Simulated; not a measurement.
# AlBH2 (singlet): from Hartree-Fock to the top rungs at distance B1–H3 = 2.688 Å, cc-pVDZ

How much of the correlation energy of AlBH2 (singlet) does each wave-function method recover here?

The runs use an electronic-structure code, Gaussian basis; cc-pVDZ, core rule «outside noble gas», up to 6 orbitals frozen.

To be run: UHF; CCSD(T) on RHF; CCSD(T) on UHF; BCCD(T) on RHF; CISD; CCSDT(Q) on RHF; CCSDT(Q) on UHF; CASSCF and MRCISD+Q, 2 electrons in 2 orbitals; CASSCF and NEVPT2, 2 electrons in 2 orbitals; CASSCF and MRCISD+Q, 8 electrons in 10 orbitals; CASSCF and NEVPT2, 8 electrons in 10 orbitals.

12 further runs of the same task are left out: 7 that didn't finish, 5 set aside as unsound or not needed.

## (1) The system

The geometry derives from a PBE0/def2-TZVP stationary point (not a proven minimum). One bond is set to the value named and the two fragments are kept rigid.

4 atoms, charge 0, spin multiplicity 1.

Atoms are counted from 1 here; the program's logs count them from 0.

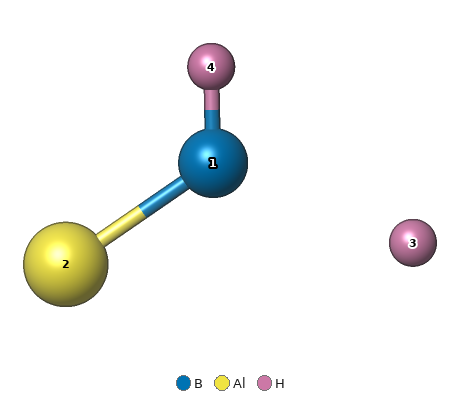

The structure; boron blue, aluminium yellow, hydrogen pink; atoms are numbered from 1 in the order of the file.

Coordinates:

```mol
AlBH2
  3D, bonds by distance, orders not assigned

  4  2  0  0  0  0  0  0  0  0999 V2000
    0.0000   -0.0313    1.4640 B   0  0
    0.0000   -0.0313   -0.7764 Al  0  0
    0.0000    2.2087    2.9499 H   0  0
    0.0000   -1.0362    2.1307 H   0  0
  1  2  8  0
  1  4  8  0
M  END
```

In the tables R marks a restricted determinant and U an unrestricted one; 'valence' is the active space of 8 electrons in 10 orbitals; 'pair' is the active space of 2 electrons in 2 orbitals; energies count from the table's Hartree-Fock row.

## (2) UHF

Input file in.yaml:

```yaml
crystal:
  periodic: [false, false, false]
  atoms:
    - {symbol: B, position_ang: [0.000000, -0.031270, 1.464043]}
    - {symbol: Al, position_ang: [0.000000, -0.031270, -0.776408]}
    - {symbol: H, position_ang: [0.000000, 2.208722, 2.949903]}
    - {symbol: H, position_ang: [0.000000, -1.036250, 2.130679]}
basis:
  gaussian: {orbitals: cc-pVDZ}
magnetization: {spin_polarized: true, initial_magnetization: 0}
hamiltonian: {xc: hf}
output: {orbitals: {seedname: orbitals}}
```

Started as:

```
dft run in.yaml --threads 1 --pin off --events-out ev --progress --plain --max-ram 2393MiB
```

Output:

```text
Functional definition: HF
  name "HF"
  cite "Fock, Z. Phys. 61, 126 (1930) doi:10.1007/BF01340294"
  parent pbe
  exchange = exact_x
  correlation = 0
401 factors; integrals over basis functions are off by at most 6.3e-4 eV
mean field evaluation 1: about -7277.0868 eV, gradient 1.0e1 eV
mean field evaluation 2: about -7277.1013 eV, gradient 1.0e1 eV
mean field evaluation 4: about -7279.2498 eV, gradient 1.8e0 eV
mean field evaluation 8: about -7279.3639 eV, gradient 2.7e-1 eV
mean field evaluation 16: about -7279.4197 eV, gradient 3.4e-1 eV
mean field evaluation 32: about -7280.8571 eV, gradient 1.6e-2 eV
mean field evaluation 64: about -7280.8844 eV, gradient 1.5e-2 eV
mean field evaluation 96: about -7279.9140 eV, gradient 1.0e0 eV
mean field evaluation 128: about -7280.8468 eV, gradient 5.9e-1 eV
mean field evaluation 160: about -7279.3674 eV, gradient 1.9e-3 eV
mean field evaluation 192: about -7280.6605 eV, gradient 6.5e-1 eV
mean field evaluation 224: about -7280.8580 eV, gradient 2.8e-2 eV
mean field evaluation 256: about -7280.6894 eV, gradient 7.3e-1 eV
mean field evaluation 288: about -7280.2033 eV, gradient 3.0e0 eV
mean field evaluation 320: about -7279.7221 eV, gradient 3.9e0 eV
mean field evaluation 352: about -7280.7905 eV, gradient 5.2e-1 eV
mean field evaluation 384: about -7280.8304 eV, gradient 4.2e-1 eV
mean field evaluation 416: about -7280.5911 eV, gradient 3.1e-1 eV
mean field evaluation 448: about -7279.0962 eV, gradient 5.6e0 eV
mean field -7280.88440331 eV, -267.5675666609 hartree, gradient 9.1e-6 eV, S^2 1.346272; 10 other end points of the search recorded, 0 dependent functions left out
reference -7280.88440331 eV, -267.5675666609 hartree; 10, 10 occupied and 32, 32 virtual orbitals, 401 factors
Total energy: -7280.88440331 eV, -267.5675666609 hartree
```

Run time: 1.8 s. Hardware: 1 thread of Arm Neoverse V1, shared host.

From the report: ⟨S²⟩ of the determinant 1.346 (pure singlet: 0.00). The determinant is far from a pure spin state, so its energy mixes those of several spin states (harmless only where they are near-degenerate, as at dissociation).

The unrestricted solution breaks the spin symmetry, so the restricted determinant is unstable here.

## (3) CCSD(T) on RHF

Edit in.yaml of step 2 so:

```diff
@@ -9,4 +9,3 @@
   gaussian: {orbitals: cc-pVDZ}
-magnetization: {spin_polarized: true, initial_magnetization: 0}
-hamiltonian: {xc: hf}
-output: {orbitals: {seedname: orbitals}}
+magnetization: {spin_polarized: false}
+correlation: {method: ccsd_t, electrons: outside_noble_gas}
```

Same command.

Output, cut to the lines that bear on the results:

```text
Functional definition: HF
  name "HF"
  cite "Fock, Z. Phys. 61, 126 (1930) doi:10.1007/BF01340294"
  parent pbe
[...]
401 factors; integrals over basis functions are off by at most 6.3e-4 eV
[...]
mean field -7279.36741898 eV, -267.5118185150 hartree, gradient 1.6e-6 eV, S^2 0.000000; 5 other end points of the search recorded, 0 dependent functions left out; unrestricted orbitals would lower it
determinant -7279.36741898 eV, -267.5118185150 hartree, with singles and doubles -7284.65769961 eV, -267.7062327422 hartree
determinant -7275.39562498 eV, -267.3658577776 hartree, with singles and doubles -7282.12050309 eV, -267.6129924900 hartree
[...]
unrestricted determinant -7280.88440331 eV, -267.5675666608 hartree, S^2 1.3463
6 core orbitals not correlated: weight in the atoms' cores, before any rotation towards them, 1.000 or more for the frozen orbitals, at most 0.000 for the correlated occupied ones
reference -7279.36741898 eV, -267.5118185150 hartree; 4, 4 occupied and 32, 32 virtual orbitals, 401 factors
second order -3.70346219 eV of doubles, -0.00000000 eV of singles
cycle   1  -5.29114400 eV  change   -8.6e-4 eV  update   3.9e-3
[...]
cycle  11  -5.29451314 eV  change   -4.5e-6 eV  update   2.2e-6
perturbative correction -0.30559105 eV, -0.0112302640 hartree
Total energy: -7284.96752317 eV, -267.7176185482 hartree
```

Wall time 2.3 s (1 thread of Arm Neoverse V1, shared host).

From the report: correlation -5.6001 eV; T1 0.059; largest double amplitude 0.24.

## (4) CCSD(T) on UHF

Edit in.yaml of step 3 so:

```diff
@@ -9,3 +9,3 @@
   gaussian: {orbitals: cc-pVDZ}
-magnetization: {spin_polarized: false}
+magnetization: {spin_polarized: true, initial_magnetization: 0}
 correlation: {method: ccsd_t, electrons: outside_noble_gas}
```

Launched as before.

Output, cut to the lines that bear on the results:

```text
Functional definition: HF
  name "HF"
  cite "Fock, Z. Phys. 61, 126 (1930) doi:10.1007/BF01340294"
  parent pbe
[...]
401 factors; integrals over basis functions are off by at most 6.3e-4 eV
[...]
mean field -7280.88440331 eV, -267.5675666609 hartree, gradient 8.1e-6 eV, S^2 1.346272; 26 other end points of the search recorded, 0 dependent functions left out
determinant -7280.88440331 eV, -267.5675666609 hartree, with singles and doubles -7284.56221326 eV, -267.7027236836 hartree
determinant -7280.85717451 eV, -267.5665660210 hartree, with singles and doubles -7284.60352089 eV, -267.7042417109 hartree
determinant -7280.56575432 eV, -267.5558565265 hartree, with singles and doubles -7284.23840189 eV, -267.6908238355 hartree
determinant -7279.73666506 eV, -267.5253880582 hartree, with singles and doubles -7283.32204905 eV, -267.6571484897 hartree
determinant -7278.69465761 eV, -267.4870949908 hartree, with singles and doubles -7282.31086033 eV, -267.6199879894 hartree
determinant -7280.88440331 eV, -267.5675666609 hartree, with singles and doubles -7284.66857296 eV, -267.7066323306 hartree
determinant -7280.85717451 eV, -267.5665660210 hartree, with singles and doubles -7284.67032809 eV, -267.7066968305 hartree
determinant -7280.56575432 eV, -267.5558565265 hartree, with singles and doubles -7284.26375511 eV, -267.6917555488 hartree
6 core orbitals not correlated: weight in the atoms' cores, before any rotation towards them, 1.000 or more for the frozen orbitals, at most 0.000 for the correlated occupied ones
reference -7280.85717451 eV, -267.5665660210 hartree; 4, 4 occupied and 32, 32 virtual orbitals, 401 factors
second order -2.63032297 eV of doubles, -0.00000000 eV of singles
cycle   1  -3.81315092 eV  change    2.7e-6 eV  update   5.3e-6
[...]
cycle   6  -3.81314088 eV  change    2.1e-6 eV  update   1.2e-6
perturbative correction -0.14870677 eV, -0.0054648731 hartree
Total energy: -7284.81902216 eV, -267.7121612368 hartree
```

Run time: 11 s. Hardware: 1 thread of Arm Neoverse V1, shared host.

From the report: ⟨S²⟩ of the determinant 1.152 (pure singlet: 0.00); correlation -3.9618 eV; T1 0.075; largest double amplitude 0.12. The determinant is far from a pure spin state, so its energy mixes those of several spin states (harmless only where they are near-degenerate, as at dissociation).

## (5) BCCD(T) on RHF

Edit in.yaml of step 4 so:

```diff
@@ -9,3 +9,3 @@
   gaussian: {orbitals: cc-pVDZ}
-magnetization: {spin_polarized: true, initial_magnetization: 0}
-correlation: {method: ccsd_t, electrons: outside_noble_gas}
+magnetization: {spin_polarized: false}
+correlation: {method: bccd_t, electrons: outside_noble_gas}
```

Launched as before.

Output, cut to the lines that bear on the results:

```text
Functional definition: HF
  name "HF"
  cite "Fock, Z. Phys. 61, 126 (1930) doi:10.1007/BF01340294"
  parent pbe
[...]
401 factors; integrals over basis functions are off by at most 6.3e-4 eV
[...]
mean field -7279.36741898 eV, -267.5118185150 hartree, gradient 1.6e-6 eV, S^2 0.000000; 5 other end points of the search recorded, 0 dependent functions left out; unrestricted orbitals would lower it
determinant -7279.36741898 eV, -267.5118185150 hartree, with singles and doubles -7284.65769961 eV, -267.7062327422 hartree
determinant -7275.39562498 eV, -267.3658577776 hartree, with singles and doubles -7282.12050309 eV, -267.6129924900 hartree
[...]
unrestricted determinant -7280.88440331 eV, -267.5675666608 hartree, S^2 1.3463
6 core orbitals not correlated: weight in the atoms' cores, before any rotation towards them, 1.000 or more for the frozen orbitals, at most 0.000 for the correlated occupied ones
reference -7279.36741898 eV, -267.5118185150 hartree; 4, 4 occupied and 32, 32 virtual orbitals, 401 factors
second order -3.70346219 eV of doubles, -0.00000000 eV of singles
cycle   1  -5.29480745 eV  change   -4.5e-3 eV  update   8.2e-2
[...]
cycle  12  -5.28434122 eV  change    1.2e-6 eV  update   8.6e-6
perturbative correction -0.29369168 eV, -0.0107929703 hartree
Total energy: -7284.94545188 eV, -267.7168074433 hartree
```

It took 2.7 s on 1 thread of Arm Neoverse V1, shared host.

From the report: correlation -5.5780 eV; largest double amplitude 0.24.

## (6) CISD

Edit in.yaml of step 5 so:

```diff
@@ -9,3 +9,2 @@
   gaussian: {orbitals: cc-pVDZ}
-magnetization: {spin_polarized: false}
-correlation: {method: bccd_t, electrons: outside_noble_gas}
+correlation: {active_space: {ras: {orbitals: [4, 0, 32], electrons: 8, max_holes: 2, max_particles: 2}, fixed_orbitals: true}}
```

Launched as before.

Output:

```text
Functional definition: HF
  name "HF"
  cite "Fock, Z. Phys. 61, 126 (1930) doi:10.1007/BF01340294"
  parent pbe
  exchange = exact_x
  correlation = 0
401 factors; integrals over basis functions are off by at most 6.3e-4 eV
mean field evaluation 1: about -7277.1014 eV, gradient 1.5e1 eV
mean field evaluation 2: about -7277.1020 eV, gradient 1.5e1 eV
mean field evaluation 4: about -7279.2522 eV, gradient 2.5e0 eV
mean field evaluation 8: about -7279.3671 eV, gradient 1.1e-1 eV
mean field evaluation 16: about -7275.3974 eV, gradient 1.6e-2 eV
mean field evaluation 32: about -7271.9614 eV, gradient 1.3e1 eV
mean field evaluation 64: about -7275.3891 eV, gradient 7.6e-1 eV
mean field -7279.36741898 eV, -267.5118185150 hartree, gradient 1.6e-6 eV, S^2 0.000000; 5 other end points of the search recorded, 0 dependent functions left out
reference -7279.36741898 eV, -267.5118185150 hartree; 10, 10 occupied and 32, 32 virtual orbitals, 401 factors
state -7283.99360466 eV, -267.6818277031 hartree
Total energy: -7283.99360466 eV, -267.6818277031 hartree
```

Run time: 0.91 s. Hardware: 1 thread of Arm Neoverse V1, shared host.

From the report: 12,833 determinants.

## (7) CCSDT(Q) on RHF

Edit in.yaml of step 6 so:

```diff
@@ -9,2 +9,3 @@
   gaussian: {orbitals: cc-pVDZ}
-correlation: {active_space: {ras: {orbitals: [4, 0, 32], electrons: 8, max_holes: 2, max_particles: 2}, fixed_orbitals: true}}
+magnetization: {spin_polarized: false}
+correlation: {method: ccsdt_q, electrons: outside_noble_gas}
```

Launched as before.

Output, cut to the lines that bear on the results:

```text
Functional definition: HF
  name "HF"
  cite "Fock, Z. Phys. 61, 126 (1930) doi:10.1007/BF01340294"
  parent pbe
[...]
764 factors; integrals over basis functions are off by at most 2.2e-7 eV
[...]
mean field -7279.36741904 eV, -267.5118185172 hartree, gradient 1.6e-6 eV, S^2 0.000000; 5 other end points of the search recorded, 0 dependent functions left out; unrestricted orbitals would lower it
determinant -7279.36741904 eV, -267.5118185172 hartree, with singles and doubles -7284.65771272 eV, -267.7062332241 hartree
determinant -7275.39565441 eV, -267.3658588591 hartree, with singles and doubles -7282.12053872 eV, -267.6129937993 hartree
[...]
unrestricted determinant -7280.88442069 eV, -267.5675672998 hartree, S^2 1.3463
6 core orbitals not correlated: weight in the atoms' cores, before any rotation towards them, 1.000 or more for the frozen orbitals, at most 0.000 for the correlated occupied ones
reference -7279.36741904 eV, -267.5118185172 hartree; 4, 4 occupied and 32, 32 virtual orbitals, 764 factors
second order -3.70353253 eV of doubles, -0.00000000 eV of singles
cycle   1  -4.50942853 eV  change   -8.1e-1 eV  update   1.5e-1
[...]
cycle  27  -5.62647236 eV  change   -2.9e-7 eV  update   1.6e-7
perturbative correction -0.01749163 eV, -0.0006428054 hartree
Total energy: -7285.01138303 eV, -267.7192303681 hartree
```

Wall time 7 s (1 thread of Arm Neoverse V1, shared host).

From the report: correlation -5.6440 eV; T1 0.062; largest double amplitude 0.29.

## (8) CCSDT(Q) on UHF

Edit in.yaml of step 7 so:

```diff
@@ -9,3 +9,3 @@
   gaussian: {orbitals: cc-pVDZ}
-magnetization: {spin_polarized: false}
+magnetization: {spin_polarized: true, initial_magnetization: 0}
 correlation: {method: ccsdt_q, electrons: outside_noble_gas}
```

The command is unchanged.

Output, cut to the lines that bear on the results:

```text
Functional definition: HF
  name "HF"
  cite "Fock, Z. Phys. 61, 126 (1930) doi:10.1007/BF01340294"
  parent pbe
[...]
764 factors; integrals over basis functions are off by at most 2.2e-7 eV
[...]
mean field -7280.88442070 eV, -267.5675672998 hartree, gradient 7.4e-6 eV, S^2 1.346281; 26 other end points of the search recorded, 0 dependent functions left out
determinant -7280.88442070 eV, -267.5675672998 hartree, with singles and doubles -7284.56223081 eV, -267.7027243287 hartree
determinant -7280.85719060 eV, -267.5665666124 hartree, with singles and doubles -7284.60353969 eV, -267.7042424019 hartree
determinant -7280.56577182 eV, -267.5558571697 hartree, with singles and doubles -7284.23842119 eV, -267.6908245446 hartree
determinant -7279.73669953 eV, -267.5253893250 hartree, with singles and doubles -7283.32208067 eV, -267.6571496517 hartree
determinant -7278.69472074 eV, -267.4870973106 hartree, with singles and doubles -7282.31090182 eV, -267.6199895143 hartree
determinant -7280.88442070 eV, -267.5675672998 hartree, with singles and doubles -7284.66858946 eV, -267.7066329371 hartree
determinant -7280.85719060 eV, -267.5665666124 hartree, with singles and doubles -7284.67034514 eV, -267.7066974571 hartree
determinant -7280.56577182 eV, -267.5558571697 hartree, with singles and doubles -7284.26377359 eV, -267.6917562283 hartree
6 core orbitals not correlated: weight in the atoms' cores, before any rotation towards them, 1.000 or more for the frozen orbitals, at most 0.000 for the correlated occupied ones
reference -7280.85719060 eV, -267.5665666124 hartree; 4, 4 occupied and 32, 32 virtual orbitals, 764 factors
second order -2.63034352 eV of doubles, -0.00000000 eV of singles
cycle   1  -3.24402057 eV  change   -6.1e-1 eV  update   9.0e-2
[...]
cycle   2  -4.10467257 eV  change  -3.1e-11 eV  update   5.8e-8
perturbative correction -0.02981102 eV, -0.0010955347 hartree
Total energy: -7284.99167419 eV, -267.7185060817 hartree
```

Wall time 40 s (1 thread of Arm Neoverse V1, shared host).

From the report: ⟨S²⟩ of the determinant 1.152 (pure singlet: 0.00); correlation -4.1345 eV; T1 0.112; largest double amplitude 0.24. The determinant is far from a pure spin state, so its energy mixes those of several spin states (harmless only where they are near-degenerate, as at dissociation).

## (9) CASSCF and MRCISD+Q, 2 electrons in 2 orbitals

Edit in.yaml of step 8 so:

```diff
@@ -9,3 +9,2 @@
   gaussian: {orbitals: cc-pVDZ}
-magnetization: {spin_polarized: true, initial_magnetization: 0}
-correlation: {method: ccsdt_q, electrons: outside_noble_gas}
+correlation: {method: fic_mrcisd_q, electrons: outside_noble_gas, active_space: {window: {electrons: 2, orbitals: 2}}}
```

Same command.

Output, cut to the lines that bear on the results:

```text
Functional definition: HF
  name "HF"
  cite "Fock, Z. Phys. 61, 126 (1930) doi:10.1007/BF01340294"
  parent pbe
[...]
401 factors; integrals over basis functions are off by at most 6.3e-4 eV
[...]
mean field -7279.36741898 eV, -267.5118185150 hartree, gradient 1.6e-6 eV, S^2 0.000000; 5 other end points of the search recorded, 0 dependent functions left out; unrestricted orbitals would lower it
reference -7279.36741898 eV, -267.5118185150 hartree; 10, 10 occupied and 32, 32 virtual orbitals, 401 factors
state -7281.05101743 eV, -267.5736896167 hartree
contracted CI cycle   1: correlation 0.00000000 eV, 0.0000000000 hartree, residual 1.23e1 eV
contracted CI cycle   2: correlation -3.41274191 eV, -0.1254159520 hartree, residual 1.94e0 eV
contracted CI cycle   3: correlation -3.52482276 eV, -0.1295348472 hartree, residual 6.59e-1 eV
contracted CI cycle   4: correlation -3.53851242 eV, -0.1300379331 hartree, residual 2.52e-1 eV
[...]
contracted CI cycle   9: correlation -4.36739763 eV, -0.1604989028 hartree, residual 1.64e-2 eV
contracted CI cycle  10: correlation -4.36740585 eV, -0.1604992047 hartree, residual 6.96e-3 eV
contracted CI cycle  11: correlation -4.36740731 eV, -0.1604992583 hartree, residual 2.90e-3 eV
contracted CI cycle  12: correlation -4.36740756 eV, -0.1604992675 hartree, residual 1.30e-3 eV
contracted CI cycle  13: correlation -4.36740761 eV, -0.1604992694 hartree, residual 6.16e-4 eV
state -7279.71739815 eV, -267.5246800123 hartree; corrected -7285.05341010 eV, -267.7207748344 hartree
state -7279.71739815 eV, -267.5246800123 hartree; corrected -7285.05341010 eV, -267.7207748344 hartree
the orbitals are reached from a further start. From the first start the search ends at -7281.05101105 eV, -267.5736893825 hartree
WARN: the results are in doubt because another end's mean lies 1.334 eV lower, and its corrected mean 0.039 eV higher
Total energy: -7285.05341010 eV, -267.7207748344 hartree
In doubt: another end's mean lies 1.334 eV lower, and its corrected mean 0.039 eV higher
```

Wall time 1.7 s (1 thread of Arm Neoverse V1, shared host).

From the report: 2 determinants; active occupations 1.96, 0.04. The program marks this result as in doubt; its last lines say why.

## (10) CASSCF and NEVPT2, 2 electrons in 2 orbitals

Edit in.yaml of step 9 so:

```diff
@@ -9,2 +9,2 @@
   gaussian: {orbitals: cc-pVDZ}
-correlation: {method: fic_mrcisd_q, electrons: outside_noble_gas, active_space: {window: {electrons: 2, orbitals: 2}}}
+correlation: {method: sc_nevpt2, electrons: outside_noble_gas, active_space: {window: {electrons: 2, orbitals: 2}}}
```

The command is unchanged.

Output, cut to the lines that bear on the results:

```text
Functional definition: HF
  name "HF"
  cite "Fock, Z. Phys. 61, 126 (1930) doi:10.1007/BF01340294"
  parent pbe
[...]
401 factors; integrals over basis functions are off by at most 6.3e-4 eV
[...]
mean field -7279.36741898 eV, -267.5118185150 hartree, gradient 1.6e-6 eV, S^2 0.000000; 5 other end points of the search recorded, 0 dependent functions left out; unrestricted orbitals would lower it
reference -7279.36741898 eV, -267.5118185150 hartree; 10, 10 occupied and 32, 32 virtual orbitals, 401 factors
state -7281.05101743 eV, -267.5736896167 hartree
state -7281.05101743 eV, -267.5736896167 hartree; corrected -7283.88821617 eV, -267.6779547473 hartree
state -7279.83539942 eV, -267.5290164789 hartree
state -7279.83539942 eV, -267.5290164789 hartree; corrected -7283.09364219 eV, -267.6487546923 hartree
state -7281.05101743 eV, -267.5736896167 hartree; corrected -7283.88821617 eV, -267.6779547473 hartree
state -7279.71739815 eV, -267.5246800123 hartree
state -7279.71739815 eV, -267.5246800123 hartree; corrected -7283.04207854 eV, -267.6468597631 hartree
state -7281.05101743 eV, -267.5736896167 hartree; corrected -7283.88821617 eV, -267.6779547473 hartree
Total energy: -7283.88821617 eV, -267.6779547473 hartree
```

Wall time 1.2 s (1 thread of Arm Neoverse V1, shared host).

From the report: 4 determinants; active occupations 1.63, 0.37.

[end of part 1 of 2]
